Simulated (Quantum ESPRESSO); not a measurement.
# ZrS₂: electron bands

ZrS₂, trigonal, space group P3̄m1 (No. 164), a = 3.691 Å and c = 6.041 Å. These bands were computed with PBE and spin–orbit coupling in Quantum ESPRESSO (a plane-wave cutoff of 789 eV). Dots are the computed points. Zero is the top of the valence band.

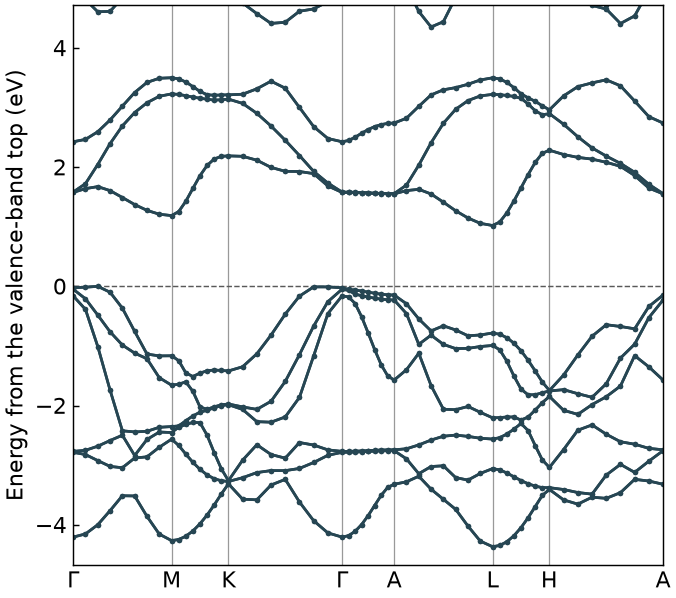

On the lines shown, the highest filled state is between Γ and M (about 25 % of the way from Γ), the lowest empty one at L. The gap between them is 1.02 eV and indirect; the smallest vertical gap is 1.60 eV, at Γ. Another maximum, between Γ and K (about 25 % of the way from Γ), lies only 9 meV lower. The uppermost set of filled bands, six in number, spans 4.4 eV on these lines. PBE as a rule gives too small a gap, so the measured one is probably larger.

Wall times in the study that this comes from, which may hold more runs than are used here (Quantum ESPRESSO's pw.x, PBE, spin-orbit, ZrS2, 3 atoms, cutoff 58 Ry), all on 4 MPI ranks of AMD EPYC 7R43 (Zen 3), shared host:

| run | k-mesh | wall time |
| --- | --- | --- |
| SCF | 6×6×4 | 22 s |
| bands at fixed density | – | 21 s |

Each time is that of one step. Some steps read the files of earlier runs, which need not all be listed here.

[This study's Quantum ESPRESSO runs used version 7.5.]
